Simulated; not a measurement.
# BGeH₃ (triplet): wB97M-V, B2PLYP, RPA-PBE over vertical spin and charge gaps and displaced geometries, cc-pVDZ

Aim: run BGeH₃ (triplet) with these functionals over vertical spin and charge gaps and displaced geometries, and hold them against the top wave-function level at the same points.

Program: an electronic-structure code, Gaussian basis. Level of theory: cc-pVDZ, all electrons in the functionals, frozen cores in the correlation of double hybrids and RPA. These are calculated values, not measurements.

To be run: wB97M-V, B2PLYP, RPA-PBE, at charge 0, triplet; charge 0, singlet; charge 0, quintet; charge 1, doublet; charge 1, quartet; displaced geometry v1; displaced geometry v2.

25 further runs of the same task are left out: 2 for a known fault of the program, 7 that didn't finish, 16 set aside as unsound or not needed.

## Step 1: The system

The geometry is a PBE0/def2-TZVP stationary point (not a proven minimum). No spin-orbit coupling is included. The filled d shell of Ge may be among the frozen orbitals whatever the setting's name suggests; the logs give the count.

5 atoms, charge 0, spin multiplicity 3.

Atoms are counted from 1 here; the program's logs count them from 0.

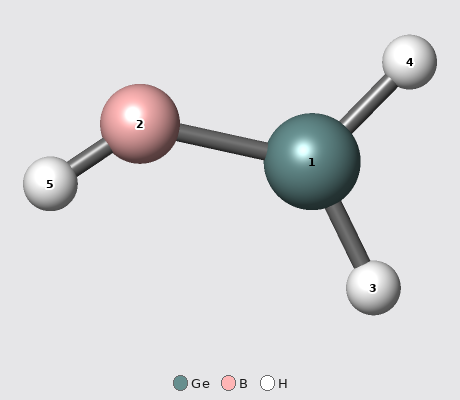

The geometry (germanium teal, boron pink, hydrogen white); atoms are numbered from 1 in the order of the file.

No dispersion term is added; wB97M-V holds VV10 nonlocal correlation.

The geometry shown and the zero of energy belong to the point charge 0, triplet. The yardstick, UCCSDT(Q), and other wave-function levels (R restricted, U unrestricted, valence and pair active spaces) come from earlier runs.

## Step 2: wB97M-V, charge 0, triplet

Input file in.yaml:

```yaml
crystal:
  periodic: [false, false, false]
  atoms:
    - {symbol: Ge, position_ang: [0.000000, 0.015295, 0.254755]}
    - {symbol: B, position_ang: [0.000000, -0.169422, -1.683611]}
    - {symbol: H, position_ang: [0.000000, 1.310352, 1.093730]}
    - {symbol: H, position_ang: [0.000000, -1.198297, 1.192594]}
    - {symbol: H, position_ang: [0.000000, 0.602851, -2.587791]}
basis:
  gaussian: {orbitals: cc-pVDZ}
magnetization: {spin_polarized: true, initial_magnetization: 2}
hamiltonian: {xc: {name: wB97M-V}}
output: {orbitals: {seedname: orbitals}}
```

The run is started by

```sh
$ dft run in.yaml --threads 1 --pin off --events-out ev --progress --plain --max-ram 2393MiB
```

The log of the run (excerpt; [...] marks lines left out):

```text
Functional definition: wB97M-V
  name "wB97M-V"
  cite "Mardirossian & Head-Gordon, J. Chem. Phys. 144, 214110 (2016) doi:10.1063/1.4952647"
  cite "Becke, J. Chem. Phys. 107, 8554 (1997) doi:10.1063/1.475007"
  cite "Vydrov & Van Voorhis, J. Chem. Phys. 133, 244103 (2010) doi:10.1063/1.3521275"
  # Of w^i u^j: cxij and so on, Table III.
[...]
  gx(w, u) = 1 - cx + cx01*u + cx10*w
  gss(w, u) = css00 + css04*u^4 + css10*w + css20*w^2 + css43*w^4*u^3
  gos(w, u) = cos00 + cos10*w + (cos20 + cos21*u)*w^2 + (cos60 + cos61*u)*w^6
[...]
      + integral(e_c_pw_mod_opposite_spin*gos(b97_w_opposite, b97_u_opposite)) + vv10(b, c)
590 factors; integrals over basis functions are off by at most 1.1e-3 eV
188 factors; integrals over basis functions are off by at most 8.8e-6 eV
[...]
mean field -57234.81730834 eV, -2103.3407409288 hartree, gradient 5.0e-5 eV, S^2 2.002745; 0 other end points of the search recorded, 0 dependent functions left out
reference -57234.81734323 eV, -2103.3407422110 hartree; 21, 19 occupied and 35, 37 virtual orbitals, 590 factors
Total energy: -57234.81734323 eV, -2103.3407422110 hartree
```

Wall time 8 s (1 thread of Arm Neoverse V2, shared host).

From the report: ⟨S²⟩ of the determinant 2.003 (pure triplet: 2.00).

## Step 3: wB97M-V, charge 0, singlet

Edit in.yaml of step 2 so:

```diff
@@ -10,3 +10,3 @@
   gaussian: {orbitals: cc-pVDZ}
-magnetization: {spin_polarized: true, initial_magnetization: 2}
+magnetization: {spin_polarized: true, initial_magnetization: 0}
 hamiltonian: {xc: {name: wB97M-V}}
```

Same command.

The log of the run (excerpt; [...] marks lines left out):

```text
Functional definition: wB97M-V
  name "wB97M-V"
  cite "Mardirossian & Head-Gordon, J. Chem. Phys. 144, 214110 (2016) doi:10.1063/1.4952647"
  cite "Becke, J. Chem. Phys. 107, 8554 (1997) doi:10.1063/1.475007"
  cite "Vydrov & Van Voorhis, J. Chem. Phys. 133, 244103 (2010) doi:10.1063/1.3521275"
  # Of w^i u^j: cxij and so on, Table III.
[...]
  gx(w, u) = 1 - cx + cx01*u + cx10*w
  gss(w, u) = css00 + css04*u^4 + css10*w + css20*w^2 + css43*w^4*u^3
  gos(w, u) = cos00 + cos10*w + (cos20 + cos21*u)*w^2 + (cos60 + cos61*u)*w^6
[...]
      + integral(e_c_pw_mod_opposite_spin*gos(b97_w_opposite, b97_u_opposite)) + vv10(b, c)
590 factors; integrals over basis functions are off by at most 1.1e-3 eV
188 factors; integrals over basis functions are off by at most 8.8e-6 eV
[...]
mean field -57234.66935895 eV, -2103.3353038891 hartree, gradient 9.4e-6 eV, S^2 0.387645; 7 other end points of the search recorded, 0 dependent functions left out
reference -57234.66939444 eV, -2103.3353051932 hartree; 20, 20 occupied and 36, 36 virtual orbitals, 590 factors
Total energy: -57234.66939444 eV, -2103.3353051932 hartree
```

Wall time 25 s (1 thread of Arm Neoverse V2, shared host).

From the report: ⟨S²⟩ of the determinant 0.388 (pure singlet: 0.00).

From charge 0, triplet: +0.148 eV.

## Step 4: wB97M-V, charge 0, quintet

Edit in.yaml of step 3 so:

```diff
@@ -10,3 +10,3 @@
   gaussian: {orbitals: cc-pVDZ}
-magnetization: {spin_polarized: true, initial_magnetization: 0}
+magnetization: {spin_polarized: true, initial_magnetization: 4}
 hamiltonian: {xc: {name: wB97M-V}}
```

The command is unchanged.

The log of the run (excerpt; [...] marks lines left out):

```text
Functional definition: wB97M-V
  name "wB97M-V"
  cite "Mardirossian & Head-Gordon, J. Chem. Phys. 144, 214110 (2016) doi:10.1063/1.4952647"
  cite "Becke, J. Chem. Phys. 107, 8554 (1997) doi:10.1063/1.475007"
  cite "Vydrov & Van Voorhis, J. Chem. Phys. 133, 244103 (2010) doi:10.1063/1.3521275"
  # Of w^i u^j: cxij and so on, Table III.
[...]
  gx(w, u) = 1 - cx + cx01*u + cx10*w
  gss(w, u) = css00 + css04*u^4 + css10*w + css20*w^2 + css43*w^4*u^3
  gos(w, u) = cos00 + cos10*w + (cos20 + cos21*u)*w^2 + (cos60 + cos61*u)*w^6
[...]
      + integral(e_c_pw_mod_opposite_spin*gos(b97_w_opposite, b97_u_opposite)) + vv10(b, c)
590 factors; integrals over basis functions are off by at most 1.1e-3 eV
188 factors; integrals over basis functions are off by at most 8.8e-6 eV
[...]
mean field -57229.11152549 eV, -2103.1310572768 hartree, gradient 6.8e-5 eV, S^2 6.002484; 0 other end points of the search recorded, 0 dependent functions left out
reference -57229.11155974 eV, -2103.1310585356 hartree; 22, 18 occupied and 34, 38 virtual orbitals, 590 factors
Total energy: -57229.11155974 eV, -2103.1310585356 hartree
```

It took 9 s on 1 thread of Arm Neoverse V2, shared host.

From the report: ⟨S²⟩ of the determinant 6.002 (pure quintet: 6.00).

From charge 0, triplet: +5.706 eV.

## Step 5: wB97M-V, charge 1, doublet

Edit in.yaml of step 4 so:

```diff
@@ -10,3 +10,4 @@
   gaussian: {orbitals: cc-pVDZ}
-magnetization: {spin_polarized: true, initial_magnetization: 4}
+total_charge: 1
+magnetization: {spin_polarized: true, initial_magnetization: 1}
 hamiltonian: {xc: {name: wB97M-V}}
```

The command is unchanged.

The log of the run (excerpt; [...] marks lines left out):

```text
Functional definition: wB97M-V
  name "wB97M-V"
  cite "Mardirossian & Head-Gordon, J. Chem. Phys. 144, 214110 (2016) doi:10.1063/1.4952647"
  cite "Becke, J. Chem. Phys. 107, 8554 (1997) doi:10.1063/1.475007"
  cite "Vydrov & Van Voorhis, J. Chem. Phys. 133, 244103 (2010) doi:10.1063/1.3521275"
  # Of w^i u^j: cxij and so on, Table III.
[...]
  gx(w, u) = 1 - cx + cx01*u + cx10*w
  gss(w, u) = css00 + css04*u^4 + css10*w + css20*w^2 + css43*w^4*u^3
  gos(w, u) = cos00 + cos10*w + (cos20 + cos21*u)*w^2 + (cos60 + cos61*u)*w^6
[...]
      + integral(e_c_pw_mod_opposite_spin*gos(b97_w_opposite, b97_u_opposite)) + vv10(b, c)
590 factors; integrals over basis functions are off by at most 1.1e-3 eV
188 factors; integrals over basis functions are off by at most 8.8e-6 eV
[...]
mean field -57226.95346301 eV, -2103.0517499432 hartree, gradient 1.0e-5 eV, S^2 0.751781; 1 other end points of the search recorded, 0 dependent functions left out
reference -57226.95349917 eV, -2103.0517512721 hartree; 20, 19 occupied and 36, 37 virtual orbitals, 590 factors
Total energy: -57226.95349917 eV, -2103.0517512721 hartree
```

Wall time 8.5 s (1 thread of Arm Neoverse V2, shared host).

From the report: ⟨S²⟩ of the determinant 0.752 (pure doublet: 0.75).

From charge 0, triplet: +7.864 eV.

## Step 6: wB97M-V, charge 1, quartet

Edit in.yaml of step 5 so:

```diff
@@ -11,3 +11,3 @@
 total_charge: 1
-magnetization: {spin_polarized: true, initial_magnetization: 1}
+magnetization: {spin_polarized: true, initial_magnetization: 3}
 hamiltonian: {xc: {name: wB97M-V}}
```

Same command.

The log of the run (excerpt; [...] marks lines left out):

```text
Functional definition: wB97M-V
  name "wB97M-V"
  cite "Mardirossian & Head-Gordon, J. Chem. Phys. 144, 214110 (2016) doi:10.1063/1.4952647"
  cite "Becke, J. Chem. Phys. 107, 8554 (1997) doi:10.1063/1.475007"
  cite "Vydrov & Van Voorhis, J. Chem. Phys. 133, 244103 (2010) doi:10.1063/1.3521275"
  # Of w^i u^j: cxij and so on, Table III.
[...]
  gx(w, u) = 1 - cx + cx01*u + cx10*w
  gss(w, u) = css00 + css04*u^4 + css10*w + css20*w^2 + css43*w^4*u^3
  gos(w, u) = cos00 + cos10*w + (cos20 + cos21*u)*w^2 + (cos60 + cos61*u)*w^6
[...]
      + integral(e_c_pw_mod_opposite_spin*gos(b97_w_opposite, b97_u_opposite)) + vv10(b, c)
590 factors; integrals over basis functions are off by at most 1.1e-3 eV
188 factors; integrals over basis functions are off by at most 8.8e-6 eV
[...]
mean field -57223.28254961 eV, -2102.9168463642 hartree, gradient 5.5e-5 eV, S^2 3.753315; 2 other end points of the search recorded, 0 dependent functions left out
reference -57223.28258475 eV, -2102.9168476555 hartree; 21, 18 occupied and 35, 38 virtual orbitals, 590 factors
Total energy: -57223.28258475 eV, -2102.9168476555 hartree
```

Wall time 10 s (1 thread of Arm Neoverse V2, shared host).

From the report: ⟨S²⟩ of the determinant 3.753 (pure quartet: 3.75).

From charge 0, triplet: +11.535 eV.

## Step 7: wB97M-V, displaced geometry v1

Input file in.yaml:

```yaml
crystal:
  periodic: [false, false, false]
  atoms:
    - {symbol: Ge, position_ang: [0.001346, 0.017080, 0.257935]}
    - {symbol: B, position_ang: [0.000513, -0.183780, -1.691585]}
    - {symbol: H, position_ang: [0.048477, 1.355304, 1.043143]}
    - {symbol: H, position_ang: [-0.054300, -1.216159, 1.171810]}
    - {symbol: H, position_ang: [-0.096684, 0.601168, -2.660065]}
basis:
  gaussian: {orbitals: cc-pVDZ}
magnetization: {spin_polarized: true, initial_magnetization: 2}
hamiltonian: {xc: {name: wB97M-V}}
output: {orbitals: {seedname: orbitals}}
```

Same command.

The log of the run (excerpt; [...] marks lines left out):

```text
Functional definition: wB97M-V
  name "wB97M-V"
  cite "Mardirossian & Head-Gordon, J. Chem. Phys. 144, 214110 (2016) doi:10.1063/1.4952647"
  cite "Becke, J. Chem. Phys. 107, 8554 (1997) doi:10.1063/1.475007"
  cite "Vydrov & Van Voorhis, J. Chem. Phys. 133, 244103 (2010) doi:10.1063/1.3521275"
  # Of w^i u^j: cxij and so on, Table III.
[...]
  gx(w, u) = 1 - cx + cx01*u + cx10*w
  gss(w, u) = css00 + css04*u^4 + css10*w + css20*w^2 + css43*w^4*u^3
  gos(w, u) = cos00 + cos10*w + (cos20 + cos21*u)*w^2 + (cos60 + cos61*u)*w^6
[...]
      + integral(e_c_pw_mod_opposite_spin*gos(b97_w_opposite, b97_u_opposite)) + vv10(b, c)
590 factors; integrals over basis functions are off by at most 1.1e-3 eV
188 factors; integrals over basis functions are off by at most 8.8e-6 eV
[...]
mean field -57234.77088679 eV, -2103.3390349685 hartree, gradient 7.2e-5 eV, S^2 2.002867; 0 other end points of the search recorded, 0 dependent functions left out
reference -57234.77092179 eV, -2103.3390362545 hartree; 21, 19 occupied and 35, 37 virtual orbitals, 590 factors
Total energy: -57234.77092179 eV, -2103.3390362545 hartree
```

It took 8 s on 1 thread of Arm Neoverse V2, shared host.

From the report: ⟨S²⟩ of the determinant 2.003 (pure triplet: 2.00).

From charge 0, triplet: +0.046 eV.

## Step 8: wB97M-V, displaced geometry v2

Input file in.yaml:

```yaml
crystal:
  periodic: [false, false, false]
  atoms:
    - {symbol: Ge, position_ang: [0.022962, 0.016601, 0.253961]}
    - {symbol: B, position_ang: [-0.141912, -0.159743, -1.672812]}
    - {symbol: H, position_ang: [-0.065291, 1.287608, 1.096349]}
    - {symbol: H, position_ang: [0.017817, -1.276311, 1.213427]}
    - {symbol: H, position_ang: [-0.085242, 0.505704, -2.669841]}
basis:
  gaussian: {orbitals: cc-pVDZ}
magnetization: {spin_polarized: true, initial_magnetization: 2}
hamiltonian: {xc: {name: wB97M-V}}
output: {forces: true, orbitals: {seedname: orbitals}}
```

Same command.

The log of the run (excerpt; [...] marks lines left out):

```text
Functional definition: wB97M-V
  name "wB97M-V"
  cite "Mardirossian & Head-Gordon, J. Chem. Phys. 144, 214110 (2016) doi:10.1063/1.4952647"
  cite "Becke, J. Chem. Phys. 107, 8554 (1997) doi:10.1063/1.475007"
  cite "Vydrov & Van Voorhis, J. Chem. Phys. 133, 244103 (2010) doi:10.1063/1.3521275"
  # Of w^i u^j: cxij and so on, Table III.
[...]
  gx(w, u) = 1 - cx + cx01*u + cx10*w
  gss(w, u) = css00 + css04*u^4 + css10*w + css20*w^2 + css43*w^4*u^3
  gos(w, u) = cos00 + cos10*w + (cos20 + cos21*u)*w^2 + (cos60 + cos61*u)*w^6
[...]
      + integral(e_c_pw_mod_opposite_spin*gos(b97_w_opposite, b97_u_opposite)) + vv10(b, c)
590 factors; integrals over basis functions are off by at most 1.2e-3 eV
188 factors; integrals over basis functions are off by at most 8.4e-6 eV
[...]
mean field -57234.74467591 eV, -2103.3380717365 hartree, gradient 8.6e-5 eV, S^2 2.002965; 0 other end points of the search recorded, 0 dependent functions left out
[...]
reference -57234.74471085 eV, -2103.3380730206 hartree; 21, 19 occupied and 35, 37 virtual orbitals, 590 factors
Total energy: -57234.74471085 eV, -2103.3380730206 hartree
Atom 0 at     0.022962     0.016601     0.253961 Å, force    -0.192849    -1.023132     0.514861 eV/Å
Atom 1 at    -0.141912    -0.159743    -1.672812 Å, force     0.246465    -0.091695    -0.157911 eV/Å
Atom 2 at    -0.065291     1.287608     1.096349 Å, force     0.083073     0.172963     0.154903 eV/Å
Atom 3 at     0.017817    -1.276311     1.213427 Å, force     0.000746     0.931674    -0.680198 eV/Å
Atom 4 at    -0.085242     0.505704    -2.669841 Å, force    -0.137436     0.010190     0.168344 eV/Å
Dipole moment:     0.018187     0.112881     0.223746 e Å
```

Wall time 9.5 s (1 thread of Arm Neoverse V2, shared host).

From the report: ⟨S²⟩ of the determinant 2.003 (pure triplet: 2.00).

From charge 0, triplet: +0.073 eV.

## Step 9: B2PLYP, charge 0, triplet

Input file in.yaml:

```yaml
crystal:
  periodic: [false, false, false]
  atoms:
    - {symbol: Ge, position_ang: [0.000000, 0.015295, 0.254755]}
    - {symbol: B, position_ang: [0.000000, -0.169422, -1.683611]}
    - {symbol: H, position_ang: [0.000000, 1.310352, 1.093730]}
    - {symbol: H, position_ang: [0.000000, -1.198297, 1.192594]}
    - {symbol: H, position_ang: [0.000000, 0.602851, -2.587791]}
basis:
  gaussian: {orbitals: cc-pVDZ}
magnetization: {spin_polarized: true, initial_magnetization: 2}
hamiltonian: {xc: {name: B2PLYP}}
correlation: {electrons: outside_noble_gas}
```

The command is unchanged.

The log of the run (excerpt; [...] marks lines left out):

```text
Functional definition: B2PLYP
  name "B2PLYP"
  cite "Grimme, J. Chem. Phys. 124, 034108 (2006) doi:10.1063/1.2148954"
  cite "Becke, Phys. Rev. A 38, 3098 (1988) doi:10.1103/PhysRevA.38.3098"
  cite "Lee, Yang & Parr, Phys. Rev. B 37, 785 (1988) doi:10.1103/PhysRevB.37.785"
[...]
590 factors; integrals over basis functions are off by at most 1.1e-3 eV
[...]
mean field -57224.96898567 eV, -2102.9788217463 hartree, gradient 8.2e-6 eV, S^2 2.005650; 0 other end points of the search recorded, 0 dependent functions left out
15 core orbitals not correlated: weight in the atoms' cores, before any rotation towards them, 0.999 or more for the frozen orbitals, at most 0.001 for the correlated occupied ones
reference -57224.96912313 eV, -2102.9788267979 hartree; 6, 4 occupied and 35, 37 virtual orbitals, 590 factors
second order -5.00074753 eV of doubles, -0.00000000 eV of singles
Total energy: -57226.31932496 eV, -2103.0284458000 hartree
```

It took 2.1 s on 1 thread of Arm Neoverse V2, shared host.

From the report: ⟨S²⟩ of the determinant 2.006 (pure triplet: 2.00).

## Step 10: B2PLYP, charge 0, singlet

Edit in.yaml of step 9 so:

```diff
@@ -10,3 +10,3 @@
   gaussian: {orbitals: cc-pVDZ}
-magnetization: {spin_polarized: true, initial_magnetization: 2}
+magnetization: {spin_polarized: true, initial_magnetization: 0}
 hamiltonian: {xc: {name: B2PLYP}}
```

The command is unchanged.

The log of the run (excerpt; [...] marks lines left out):

```text
Functional definition: B2PLYP
  name "B2PLYP"
  cite "Grimme, J. Chem. Phys. 124, 034108 (2006) doi:10.1063/1.2148954"
  cite "Becke, Phys. Rev. A 38, 3098 (1988) doi:10.1103/PhysRevA.38.3098"
  cite "Lee, Yang & Parr, Phys. Rev. B 37, 785 (1988) doi:10.1103/PhysRevB.37.785"
[...]
590 factors; integrals over basis functions are off by at most 1.1e-3 eV
[...]
mean field -57224.84033834 eV, -2102.9740940439 hartree, gradient 1.3e-6 eV, S^2 1.009433; 5 other end points of the search recorded, 0 dependent functions left out
15 core orbitals not correlated: weight in the atoms' cores, before any rotation towards them, 0.999 or more for the frozen orbitals, at most 0.000 for the correlated occupied ones
reference -57224.84047644 eV, -2102.9740991193 hartree; 5, 5 occupied and 36, 36 virtual orbitals, 590 factors
second order -4.95578400 eV of doubles, -0.00000000 eV of singles
Total energy: -57226.17853813 eV, -2103.0232719791 hartree
```

Wall time 8.5 s (1 thread of Arm Neoverse V2, shared host).

From the report: ⟨S²⟩ of the determinant 1.009 (pure singlet: 0.00). The determinant is far from a pure spin state, so its energy mixes those of several spin states (harmless only where they are near-degenerate, as at dissociation).

From charge 0, triplet: +0.141 eV.

## Step 11: B2PLYP, charge 0, quintet

Edit in.yaml of step 10 so:

```diff
@@ -10,3 +10,3 @@
   gaussian: {orbitals: cc-pVDZ}
-magnetization: {spin_polarized: true, initial_magnetization: 0}
+magnetization: {spin_polarized: true, initial_magnetization: 4}
 hamiltonian: {xc: {name: B2PLYP}}
```

Same command.

The log of the run (excerpt; [...] marks lines left out):

```text
Functional definition: B2PLYP
  name "B2PLYP"
  cite "Grimme, J. Chem. Phys. 124, 034108 (2006) doi:10.1063/1.2148954"
  cite "Becke, Phys. Rev. A 38, 3098 (1988) doi:10.1103/PhysRevA.38.3098"
  cite "Lee, Yang & Parr, Phys. Rev. B 37, 785 (1988) doi:10.1103/PhysRevB.37.785"
[...]
590 factors; integrals over basis functions are off by at most 1.1e-3 eV
[...]
mean field -57219.29764197 eV, -2102.7704037095 hartree, gradient 7.8e-6 eV, S^2 6.005059; 0 other end points of the search recorded, 0 dependent functions left out
15 core orbitals not correlated: weight in the atoms' cores, before any rotation towards them, 0.999 or more for the frozen orbitals, at most 0.001 for the correlated occupied ones
reference -57219.29778222 eV, -2102.7704088634 hartree; 7, 3 occupied and 34, 38 virtual orbitals, 590 factors
second order -4.77456021 eV of doubles, -0.00000000 eV of singles
Total energy: -57220.58691347 eV, -2102.8177835632 hartree
```

Wall time 2.4 s (1 thread of Arm Neoverse V2, shared host).

From the report: ⟨S²⟩ of the determinant 6.005 (pure quintet: 6.00).

From charge 0, triplet: +5.732 eV.

## Step 12: B2PLYP, charge 1, doublet

Edit in.yaml of step 11 so:

```diff
@@ -10,3 +10,4 @@
   gaussian: {orbitals: cc-pVDZ}
-magnetization: {spin_polarized: true, initial_magnetization: 4}
+total_charge: 1
+magnetization: {spin_polarized: true, initial_magnetization: 1}
 hamiltonian: {xc: {name: B2PLYP}}
```

The command is unchanged.

The log of the run (excerpt; [...] marks lines left out):

```text
Functional definition: B2PLYP
  name "B2PLYP"
  cite "Grimme, J. Chem. Phys. 124, 034108 (2006) doi:10.1063/1.2148954"
  cite "Becke, Phys. Rev. A 38, 3098 (1988) doi:10.1103/PhysRevA.38.3098"
  cite "Lee, Yang & Parr, Phys. Rev. B 37, 785 (1988) doi:10.1103/PhysRevB.37.785"
[...]
590 factors; integrals over basis functions are off by at most 1.1e-3 eV
[...]
mean field -57217.18466522 eV, -2102.6927532461 hartree, gradient 3.5e-6 eV, S^2 0.754312; 2 other end points of the search recorded, 0 dependent functions left out
15 core orbitals not correlated: weight in the atoms' cores, before any rotation towards them, 0.999 or more for the frozen orbitals, at most 0.000 for the correlated occupied ones
reference -57217.18479314 eV, -2102.6927579472 hartree; 5, 4 occupied and 36, 37 virtual orbitals, 590 factors
second order -4.63529317 eV of doubles, -0.00000000 eV of singles
Total energy: -57218.43632230 eV, -2102.7387507954 hartree
```

It took 2.9 s on 1 thread of Arm Neoverse V2, shared host.

From the report: ⟨S²⟩ of the determinant 0.754 (pure doublet: 0.75).

From charge 0, triplet: +7.883 eV.

## Step 13: B2PLYP, charge 1, quartet

Edit in.yaml of step 12 so:

```diff
@@ -11,3 +11,3 @@
 total_charge: 1
-magnetization: {spin_polarized: true, initial_magnetization: 1}
+magnetization: {spin_polarized: true, initial_magnetization: 3}
 hamiltonian: {xc: {name: B2PLYP}}
```

Launched as before.

The log of the run (excerpt; [...] marks lines left out):

```text
Functional definition: B2PLYP
  name "B2PLYP"
  cite "Grimme, J. Chem. Phys. 124, 034108 (2006) doi:10.1063/1.2148954"
  cite "Becke, Phys. Rev. A 38, 3098 (1988) doi:10.1103/PhysRevA.38.3098"
  cite "Lee, Yang & Parr, Phys. Rev. B 37, 785 (1988) doi:10.1103/PhysRevB.37.785"
[...]
590 factors; integrals over basis functions are off by at most 1.1e-3 eV
[...]
mean field -57213.63297581 eV, -2102.5622310675 hartree, gradient 1.3e-6 eV, S^2 3.757480; 2 other end points of the search recorded, 0 dependent functions left out
15 core orbitals not correlated: weight in the atoms' cores, before any rotation towards them, 0.999 or more for the frozen orbitals, at most 0.001 for the correlated occupied ones
reference -57213.63310331 eV, -2102.5622357531 hartree; 6, 3 occupied and 35, 38 virtual orbitals, 590 factors
second order -4.50926490 eV of doubles, -0.00000000 eV of singles
Total energy: -57214.85060483 eV, -2102.6069781089 hartree
```

Wall time 2.8 s (1 thread of Arm Neoverse V2, shared host).

From the report: ⟨S²⟩ of the determinant 3.757 (pure quartet: 3.75).

From charge 0, triplet: +11.469 eV.

(Continued in part 2 of 2.)
